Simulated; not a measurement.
## Molecular dynamics, with input and output: Mg$_{12}$InO$_{12}$ (part 1 of 2)

- system: Mg$_{12}$InO$_{12}$ (slab, 25 atoms in the cell)
- method: DFT PBEsol, scalar-relativistic, plane waves, PAW, PAW set soft_1, spin-polarised

The structure derives from an entry of the Crystallography Open Database. The input holds or restrains some coordinates. It belongs to a series of runs on one base structure; here: dynamics from the last frame of the run before. Figures and captions count atoms from 1; the log counts them from 0 in places.

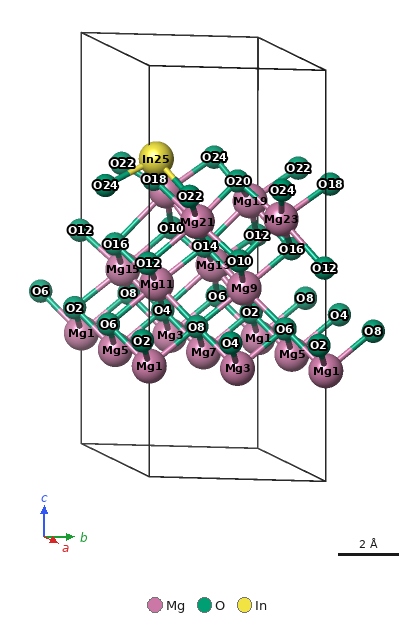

Fig. 1: The input geometry (ball-and-stick view of the cell of the calculation, with the vacuum cut short, seen slightly off an axis; bonded neighbours outside the cell are drawn too; atoms are numbered from 1 in the order of the input). An atom can appear more than once, as a periodic image.

### Input
```yaml
accuracy: low
crystal:
  lattice:
    - [5.963739, 0.0, 0.0]
    - [2.981869, 5.164749, 0.0]
    - [0.0, 0.0, 18.086715]
  atoms:
    - { symbol: Mg, position: [0.0, 0.0, 0.0552892] }
    - { symbol: O, position: [0.3333333, 0.8333333, 0.1225951] }
    - { symbol: Mg, position: [0.0, 0.5, 0.0552892] }
    - { symbol: O, position: [0.3333333, 0.3333333, 0.1225951] }
    - { symbol: Mg, position: [0.5, 0.0, 0.0552892] }
    - { symbol: O, position: [0.8333333, 0.8333333, 0.1225951] }
    - { symbol: Mg, position: [0.5, 0.5, 0.0552892] }
    - { symbol: O, position: [0.8333333, 0.3333333, 0.1225951] }
    - { symbol: Mg, position: [0.69478338, 0.65492311, 0.18919421] }
    - { symbol: O, position: [0.0082905, 0.50655795, 0.25921993] }
    - { symbol: Mg, position: [0.6737224, 0.16711656, 0.19172748] }
    - { symbol: O, position: [0.01081818, -0.01210546, 0.24999476] }
    - { symbol: Mg, position: [0.1905082, 0.67256828, 0.20229738] }
    - { symbol: O, position: [0.54616863, 0.48885393, 0.25800456] }
    - { symbol: Mg, position: [0.19701399, 0.15892772, 0.18956823] }
    - { symbol: O, position: [0.52554706, -0.0123208, 0.25634935] }
    - { symbol: Mg, position: [0.35406679, 0.34484577, 0.34885789] }
    - { symbol: O, position: [0.66553731, 0.15338575, 0.38861175] }
    - { symbol: Mg, position: [0.39000406, 0.80565512, 0.33657893] }
    - { symbol: O, position: [0.69790725, 0.61614846, 0.39169404] }
    - { symbol: Mg, position: [0.88356199, 0.31714321, 0.32391969] }
    - { symbol: O, position: [0.20043072, 0.15116151, 0.38975718] }
    - { symbol: Mg, position: [0.84147974, 0.80770761, 0.33038986] }
    - { symbol: O, position: [0.178852, 0.68344318, 0.40488478] }
    - { symbol: In, position: [0.96399856, 0.05398352, 0.44504276], spin: 1.0 }
magnetization:
  spin_polarized: true
basis:
  ecutwfc: 420.0
kpoints:
  mp_grid: { grid: [2, 2, 1] }
hamiltonian:
  xc: pbesol
  pseudopotentials: { kind: paw, paw: { folder: soft_1 } }
scf:
  occupations: { method: fermi_dirac, width: 0.05 }
  lower_state_search: "off"
md:
  timestep: 1
  n_steps: 50
  ensemble: nve
  temperature: 1350.0
  initial_velocities: maxwell_boltzmann
  seed: 617460
  constraints: [{ sites: [0, 1, 2, 3, 4, 5, 6, 7] }]
```

Machine: 4 threads of Arm Neoverse V2, 24 GiB of memory available, shared host.

Launch command:
```bash
dft run input.yaml --threads 4 --pin off --max-ram 10240MiB --backend cpu --events-out ev --progress --plain --runs-dir out
```

### Output
```
Warning: md: disabling space-group detection — thermal motion breaks the input geometry's symmetry, so no spatial operation reduces the k-mesh or symmetrises the density; time reversal is kept, so that k and −k are solved as one point where they differ and the mesh holds both, and exact exchange and, on two spinor components, a DFT+U term hold to it where the run has them: on two components no moment then forms, and a state that bears one, which a typed moment (crystal.atoms[].spin; refused beside efield: under a hybrid functional) reaches, can lie lower, under hf by electronvolts; crystal.symmetry.detect: false (a key that needs symmetry detection or time reversal refuses this as the deck is read) with time_reversal: false beside it drops time reversal too
Warning: [file] the record states the generating functional pbe (its physics header spells it `PBE`), which answers neither for hamiltonian.xc's functional nor for the pbesol family's — results may be inconsistent (PPs are generated against a specific XC)
Warning: [file] the record states the generating functional pbe (its physics header spells it `PBE`), which answers neither for hamiltonian.xc's functional nor for the pbesol family's — results may be inconsistent (PPs are generated against a specific XC)
Warning: [file] the record states the generating functional pbe (its physics header spells it `PBE`), which answers neither for hamiltonian.xc's functional nor for the pbesol family's — results may be inconsistent (PPs are generated against a specific XC)
Engine: dft, aarch64-unknown-linux-gnu
Pseudopotentials: kind: paw
Pseudopotential: Mg, paw, valence charge 10, recommended cutoff 420 eV (normal), [file]
Pseudopotential: O, paw, valence charge 6, recommended cutoff 420 eV (normal), [file]
Pseudopotential: In, paw, valence charge 13, recommended cutoff 420 eV (normal), [file]
Functional definition: PBEsol
  exchange = pbesol_x
  correlation = pbesol_c
Crystal: 25 atoms, lattice volume = 557.093 Å³
Basis set: ecut = 420 eV, 10813 PW (Γ), exchange–correlation on 80×80×250 points (8 copies of the dense FFT grid, shifted against one another)
Bands: 128, of which v1, the nominal top of the filled ones, is band 103 counted from 1 (102 counted from 0)
Symmetry: 1 space group operations
k-points: 4
Non-local potential: Mg, projectors of the file, l = 0: 3, l = 1: 2, l = 2: 1
Non-local potential: O, projectors of the file, l = 0: 2, l = 1: 2, l = 2: 1
Non-local potential: In, projectors of the file, l = 0: 2, l = 1: 2, l = 2: 2, l = 3: 1
PAW form: soft (Blöchl's): semilocal exchange-correlation on the pseudo side does not see the compensation charge
PAW frozen core: Mg, regenerated for the run's functional, and the local potential with it (the file was generated under x = pbe(κ = 0.804, μ = 0.2195149727645171), c = pbe(β = 0.06672455060314922))
PAW frozen core: O, regenerated for the run's functional, and the local potential with it (the file was generated under x = pbe(κ = 0.804, μ = 0.2195149727645171), c = pbe(β = 0.06672455060314922))
PAW frozen core: In, regenerated for the run's functional, and the local potential with it (the file was generated under x = pbe(κ = 0.804, μ = 0.2195149727645171), c = pbe(β = 0.06672455060314922))
PAW one-centre angular grid: Mg, 110 points (default); XC on 64 Gauss nodes
PAW one-centre angular grid: O, 110 points (default); XC on 64 Gauss nodes
PAW one-centre angular grid: In, 590 points (default); XC on 64 Gauss nodes
Initial density: superposition of atomic densities (neutral atoms: chi_scale 0, normalization atom)
Starting moments: Σ|m| = 1 μB on 1 of 25 sites
Initial wavefunctions: pseudopotential atomic-orbital guess
Functional: x = pbesol(κ = 0.804, μ = 0.12345679012345678), c = pbesol(β = 0.046)
SCF iter   1: F=—  HF=-35245.254283 eV  |F-HF|=—  |Δ(HF+E_count)|=         —  Δρ=5.58e-2 (↑5.58e-2 ↓5.51e-2)  dr2=9.48e1  dr2_m=5.25e-1  M=0.177 μB ∫|m|=0.188 μB  β_m=0.30  ethr=3.10e-3  ⟨swp⟩=8.2  Hψ=4652  notcnv=0  defer=95
preconditioner: auto → Resta (q_TF=auto, 2.310 Å⁻¹)  ε∞=2.3  [insulator: Δε(μ)=0.125 eV  Ē_g=12.908 eV  σ=0.050 eV  W_gap=0.54  n_scr=108 (ndim 8)  ℏωp=14.5 eV  f_vac=0.457  D(μ)=12.48/eV (n_scr^D=64)  ε∞_Penn≈2.3  vacuum switching on, ρ_ref=1.2e-2 e/Å³]
spin=Collinear: Resta preconditioning applied to the charge; magnetization (m = ρ↑ − ρ↓) channel mixes plain (no charge-response kernel on spin).
SCF iter   2: F=—  HF=-35222.616988 eV  |F-HF|=—  |Δ(HF+E_count)|=    2.26e1  Δρ=1.98e-2 (↑1.98e-2 ↓1.97e-2)  dr2=1.42e1  dr2_m=2.72e-1  M=0.004 μB ∫|m|=0.068 μB  β_m=0.30  ethr=3.10e-3  ⟨swp⟩=3.8  Hψ=1820  notcnv=0  defer=156
SCF iter   3: F=—  HF=-35221.874178 eV  |F-HF|=—  |Δ(HF+E_count)|=   7.43e-1  Δρ=3.93e-2 (↑3.91e-2 ↓3.93e-2)  dr2=1.42e2  dr2_m=1.34e-1  M=0.015 μB ∫|m|=0.067 μB  β_m=0.30  ethr=3.10e-3  ⟨swp⟩=3.8  Hψ=1658  notcnv=0  defer=144
SCF iter   4: F=—  HF=-35220.034780 eV  |F-HF|=—  |Δ(HF+E_count)|=    1.84e0  Δρ=1.28e-2 (↑1.26e-2 ↓1.28e-2)  dr2=1.75e0  dr2_m=6.67e-2  M=0.003 μB ∫|m|=0.048 μB  β_m=0.30  ethr=3.10e-3  ⟨swp⟩=3.5  Hψ=1278  notcnv=0  defer=138
SCF iter   5: F=—  HF=-35220.777493 eV  |F-HF|=—  |Δ(HF+E_count)|=   7.43e-1  Δρ=1.16e-2 (↑1.16e-2 ↓1.11e-2)  dr2=2.08e1  dr2_m=3.24e-2  M=0.209 μB ∫|m|=0.217 μB  β_m=0.30  ethr=8.52e-4  ⟨swp⟩=3.8  Hψ=1692  notcnv=0  defer=144
SCF iter   6: F=—  HF=-35220.311588 eV  |F-HF|=—  |Δ(HF+E_count)|=   4.66e-1  Δρ=9.66e-3 (↑9.66e-3 ↓9.60e-3)  dr2=5.13e0  dr2_m=1.84e-2  M=0.001 μB ∫|m|=0.037 μB  β_m=0.30  ethr=8.52e-4  ⟨swp⟩=2.5  Hψ=1261  notcnv=0  defer=150
SCF iter   7: F=—  HF=-35220.095669 eV  |F-HF|=—  |Δ(HF+E_count)|=   2.16e-1  Δρ=7.35e-3 (↑7.35e-3 ↓7.33e-3)  dr2=4.13e0  dr2_m=9.04e-3  M=0.001 μB ∫|m|=0.033 μB  β_m=0.30  ethr=8.52e-4  ⟨swp⟩=2.2  Hψ=992  notcnv=0  defer=150
SCF iter   8: F=—  HF=-35219.862735 eV  |F-HF|=—  |Δ(HF+E_count)|=   2.33e-1  Δρ=5.56e-3 (↑5.56e-3 ↓5.56e-3)  dr2=3.25e0  dr2_m=4.47e-3  M=0.000 μB ∫|m|=0.027 μB  β_m=0.30  ethr=8.52e-4  ⟨swp⟩=1.5  Hψ=1070  notcnv=0  defer=150
Mixer restart at iter 8: flushing history
spin-set hold released at iteration 8 (site moments contracting): the magnetisation degrees of freedom join the quasi-Newton model from the next iteration; the mixer history was flushed
SCF iter   9: F=—  HF=-35219.934947 eV  |F-HF|=—  |Δ(HF+E_count)|=   7.22e-2  Δρ=7.42e-3 (↑7.42e-3 ↓7.34e-3)  dr2=2.05e0  dr2_m=2.21e-3  M=-0.000 μB ∫|m|=0.025 μB  β_m=0.24  ethr=8.52e-4  ⟨swp⟩=4.2  Hψ=1774  notcnv=0  defer=138
SCF iter  10: F=—  HF=-35219.712693 eV  |F-HF|=—  |Δ(HF+E_count)|=   2.22e-1  Δρ=2.92e-3 (↑2.92e-3 ↓2.85e-3)  dr2=2.51e-1  dr2_m=1.84e-3  M=-0.002 μB ∫|m|=0.022 μB  β_m=0.48  ethr=8.52e-4  ⟨swp⟩=2.0  Hψ=1237  notcnv=0  defer=138
SCF iter  11: F=—  HF=-35219.659631 eV  |F-HF|=—  |Δ(HF+E_count)|=   5.31e-2  Δρ=1.77e-3 (↑1.77e-3 ↓1.69e-3)  dr2=8.69e-2  dr2_m=4.93e-4  M=-0.006 μB ∫|m|=0.020 μB  β_m=0.44  ethr=1.22e-4  ⟨swp⟩=2.5  Hψ=1285  notcnv=0  defer=138
SCF iter  12: F=—  HF=-35219.650556 eV  |F-HF|=—  |Δ(HF+E_count)|=   9.07e-3  Δρ=8.72e-4 (↑8.72e-4 ↓7.93e-4)  dr2=1.68e-2  dr2_m=2.78e-4  M=-0.010 μB ∫|m|=0.021 μB  β_m=0.40  ethr=4.24e-5  ⟨swp⟩=2.0  Hψ=1264  notcnv=0  defer=138
SCF iter  13: F=—  HF=-35219.663114 eV  |F-HF|=—  |Δ(HF+E_count)|=   1.26e-2  Δρ=2.60e-3 (↑2.44e-3 ↓2.60e-3)  dr2=5.99e-1  dr2_m=7.02e-5  M=-0.014 μB ∫|m|=0.021 μB  β_m=0.39  ethr=8.19e-6  ⟨swp⟩=2.0  Hψ=1276  notcnv=0  defer=138  recentre
SCF iter  14: F=—  HF=-35219.656934 eV  |F-HF|=—  |Δ(HF+E_count)|=   6.18e-3  Δρ=1.11e-3 (↑1.11e-3 ↓8.12e-4)  dr2=5.80e-2  dr2_m=3.12e-4  M=-0.032 μB ∫|m|=0.036 μB  β_m=0.34  ethr=8.19e-6  ⟨swp⟩=2.0  Hψ=1534  notcnv=0  defer=138
SCF iter  15: F=—  HF=-35219.653303 eV  |F-HF|=—  |Δ(HF+E_count)|=   3.63e-3  Δρ=9.17e-4 (↑9.17e-4 ↓3.26e-4)  dr2=3.68e-2  dr2_m=5.39e-4  M=-0.042 μB ∫|m|=0.047 μB  β_m=0.64  ethr=8.19e-6  ⟨swp⟩=2.0  Hψ=928  notcnv=0  defer=138
SCF iter  16: F=—  HF=-35219.651697 eV  |F-HF|=—  |Δ(HF+E_count)|=   1.61e-3  Δρ=1.57e-3 (↑1.57e-3 ↓1.14e-3)  dr2=6.65e-3  dr2_m=9.27e-3  M=-0.179 μB ∫|m|=0.184 μB  β_m=0.76  ethr=8.19e-6  ⟨swp⟩=1.6  Hψ=1062  notcnv=0  defer=138
SCF iter  17: F=—  HF=-35219.651216 eV  |F-HF|=—  |Δ(HF+E_count)|=   4.80e-4  Δρ=1.01e-3 (↑1.01e-3 ↓2.08e-4)  dr2=2.07e-2  dr2_m=1.67e-3  M=-0.075 μB ∫|m|=0.078 μB  β_m=0.75  ethr=3.25e-6  ⟨swp⟩=1.8  Hψ=1063  notcnv=0  defer=138
SCF iter  18: F=—  HF=-35219.650210 eV  |F-HF|=—  |Δ(HF+E_count)|=   1.01e-3  Δρ=8.26e-4 (↑8.26e-4 ↓1.40e-4)  dr2=1.29e-2  dr2_m=1.06e-3  M=-0.060 μB ∫|m|=0.062 μB  β_m=0.83  ethr=3.25e-6  ⟨swp⟩=1.0  Hψ=998  notcnv=0  defer=138
SCF iter  19: F=—  HF=-35219.649356 eV  |F-HF|=—  |Δ(HF+E_count)|=   8.54e-4  Δρ=2.96e-4 (↑2.96e-4 ↓1.43e-4)  dr2=4.78e-3  dr2_m=3.62e-5  M=-0.011 μB ∫|m|=0.013 μB  β_m=0.92  ethr=3.25e-6  ⟨swp⟩=1.5  Hψ=930  notcnv=0  defer=138
SCF iter  20: F=—  HF=-35219.649052 eV  |F-HF|=—  |Δ(HF+E_count)|=   3.04e-4  Δρ=7.88e-5 (↑7.06e-5 ↓7.88e-5)  dr2=3.60e-5  dr2_m=2.18e-5  M=-0.009 μB ∫|m|=0.010 μB  β_m=0.84  ethr=2.33e-6  ⟨swp⟩=1.0  Hψ=882  notcnv=0  defer=138
SCF iter  21: F=—  HF=-35219.649002 eV  |F-HF|=—  |Δ(HF+E_count)|=   5.04e-5  Δρ=7.02e-5 (↑7.02e-5 ↓4.92e-5)  dr2=3.59e-4  dr2_m=9.13e-7  M=0.001 μB ∫|m|=0.004 μB  β_m=0.84  ethr=1.76e-8  ⟨swp⟩=2.8  Hψ=1460  notcnv=0  defer=138
SCF iter  22: F=—  HF=-35219.648984 eV  |F-HF|=—  |Δ(HF+E_count)|=   1.80e-5  Δρ=2.51e-5 (↑2.51e-5 ↓1.60e-5)  dr2=3.11e-6  dr2_m=1.85e-6  M=-0.003 μB ∫|m|=0.004 μB  β_m=0.92  ethr=1.76e-8  ⟨swp⟩=2.0  Hψ=1165  notcnv=0  defer=138
SCF iter  23: F=—  HF=-35219.648984 eV  |F-HF|=—  |Δ(HF+E_count)|=   8.73e-7  Δρ=3.09e-5 (↑2.22e-5 ↓3.09e-5)  dr2=5.14e-6  dr2_m=3.50e-6  M=0.003 μB ∫|m|=0.005 μB  β_m=0.92  ethr=1.52e-9  ⟨swp⟩=2.0  Hψ=1250  notcnv=0  defer=138
SCF iter  24: F=—  HF=-35219.648987 eV  |F-HF|=—  |Δ(HF+E_count)|=   2.48e-6  Δρ=5.38e-5 (↑4.37e-5 ↓5.38e-5)  dr2=3.98e-6  dr2_m=1.19e-5  M=0.005 μB ∫|m|=0.008 μB  β_m=0.86  ethr=1.52e-9  ⟨swp⟩=2.0  Hψ=1237  notcnv=0  defer=138
[...]
WARN: the starting moments were not kept: the SCF closed with an absolute magnetisation of 5.5e-5 μB, where they sum to 1 μB in size (1 site). That is at most 0.1 of that sum. Measured as dr2_m measures the in/out step, that magnetisation stands 2.2e-9 eV from none, at or under the dr2_threshold of 1.0e-7 eV: it is no larger than a step whose dr2_m would equal this threshold. The system may hold no moment; this SCF shows only that its start led to no more than that. To try another start: raise the starting moments (crystal.atoms[].spin, magnetization.per_species, magnetization.initial_magnetization, or on a non-collinear deck that types none of these the spinor_matrix: blocks that start its atoms; where the total moment is fixed, keep their sum and leave initial_magnetization as it is; typed ones take the place of any that the run laid by itself, positive ones on a crystal's lanthanoids without a Hubbard term where scf.initial_density.shell_occupations: [] is typed) or, if the notice of its spin-set hold's release reads "site moments contracting" or "site moments show no strong build", lengthen the hold (scf.mixing.spin_hold: { on: { confirm: 4 } }). Each may lead to a state that holds a moment. A second SCF, from the converged charge density, with the starting moments and any scf.initial_density.shell_occupations laid on it anew, would have followed, and was not run: the deck does not ask for one (magnetization.retry_lost_moments is false, the default). To let it run, set magnetization.retry_lost_moments: true and run the deck again, where that key's refused combinations let it; where memory then withholds it, that run's warning says so.
The SCF converged. Along the directions that its mixing steps explored, a Ritz value of the dielectric operator 1 − χ₀K read negative at each of the last 4 readings (its real part and the size of its imaginary part sum to between -0.69 and -0.28).
  greatest PAW one-centre occupation: 1.000 electrons in one spin orbital (limit 2), on the Mg atom at site 20 (counted from 0), in its partial waves of l = 0
md step     0: t =     0.00 fs  T =  1350.0 K  F+E_penalty+E_count = -35219.64898247 eV  E_kin = 2.966517 eV  conserved = -35216.68246549 eV  (55 SCF iters)
Initial density: handed on by an earlier stage of this run
Starting moments: Σ|m| = 1 μB on 1 of 25 sites; this step starts from the density that it was given
Initial wavefunctions: those handed on with the density
preconditioner: auto → LDOS  [metal: Δε(μ)=0.081 eV  Ē_g=13.147 eV  σ=0.050 eV  W_gap=0.35  n_scr=108 (ndim 8)  ℏωp=16.4 eV  f_vac=0.465  D(μ)=6.68/eV (n_scr^D=38)]
spin=Collinear: LDOS preconditioning applied to the charge; magnetization (m = ρ↑ − ρ↓) channel mixes plain (no charge-response kernel on spin).
the starting moments were not kept: the SCF closed with an absolute magnetisation of 7.1e-5 μB, where they sum to 1 μB in size (1 site). That is at most 0.1 of that sum. Measured as dr2_m measures the in/out step, that magnetisation stands 2.6e-9 eV from none, at or under the dr2_threshold of 1.0e-7 eV: it is no larger than a step whose dr2_m would equal this threshold.
The SCF converged. Along the directions that its mixing steps explored, a Ritz value of the dielectric operator 1 − χ₀K read negative at each of the last 4 readings (its real part and the size of its imaginary part sum to between -1.7 and -1.2).
md step     1: t =     1.00 fs  T =  1336.7 K  F+E_penalty+E_count = -35219.61969776 eV  E_kin = 2.937371 eV  conserved = -35216.68232654 eV  (27 SCF iters)
[... from here on the SCF iterations and repeated set-up lines of each step are left out, up to the last step ...]
md step     2: t =     2.00 fs  T =  1312.6 K  F+E_penalty+E_count = -35219.56634470 eV  E_kin = 2.884259 eV  conserved = -35216.68208606 eV  (24 SCF iters)
md step     3: t =     3.00 fs  T =  1279.2 K  F+E_penalty+E_count = -35219.49271104 eV  E_kin = 2.810937 eV  conserved = -35216.68177370 eV  (49 SCF iters)
md step     4: t =     4.00 fs  T =  1238.9 K  F+E_penalty+E_count = -35219.40377652 eV  E_kin = 2.722352 eV  conserved = -35216.68142450 eV  (48 SCF iters)
md step     5: t =     5.00 fs  T =  1194.2 K  F+E_penalty+E_count = -35219.30517682 eV  E_kin = 2.624106 eV  conserved = -35216.68107103 eV  (46 SCF iters)
md step     6: t =     6.00 fs  T =  1147.7 K  F+E_penalty+E_count = -35219.20268007 eV  E_kin = 2.521941 eV  conserved = -35216.68073945 eV  (47 SCF iters)
md step     7: t =     7.00 fs  T =  1101.9 K  F+E_penalty+E_count = -35219.10174311 eV  E_kin = 2.421291 eV  conserved = -35216.68045184 eV  (48 SCF iters)
md step     8: t =     8.00 fs  T =  1058.9 K  F+E_penalty+E_count = -35219.00714273 eV  E_kin = 2.326919 eV  conserved = -35216.68022423 eV  (23 SCF iters)
md step     9: t =     9.00 fs  T =  1020.6 K  F+E_penalty+E_count = -35218.92271822 eV  E_kin = 2.242657 eV  conserved = -35216.68006144 eV  (24 SCF iters)
md step    10: t =    10.00 fs  T =   988.1 K  F+E_penalty+E_count = -35218.85127671 eV  E_kin = 2.171318 eV  conserved = -35216.67995918 eV  (26 SCF iters)
md step    11: t =    11.00 fs  T =   962.4 K  F+E_penalty+E_count = -35218.79463532 eV  E_kin = 2.114726 eV  conserved = -35216.67990896 eV  (23 SCF iters)
md step    12: t =    12.00 fs  T =   943.8 K  F+E_penalty+E_count = -35218.75373710 eV  E_kin = 2.073836 eV  conserved = -35216.67990150 eV  (25 SCF iters)
```
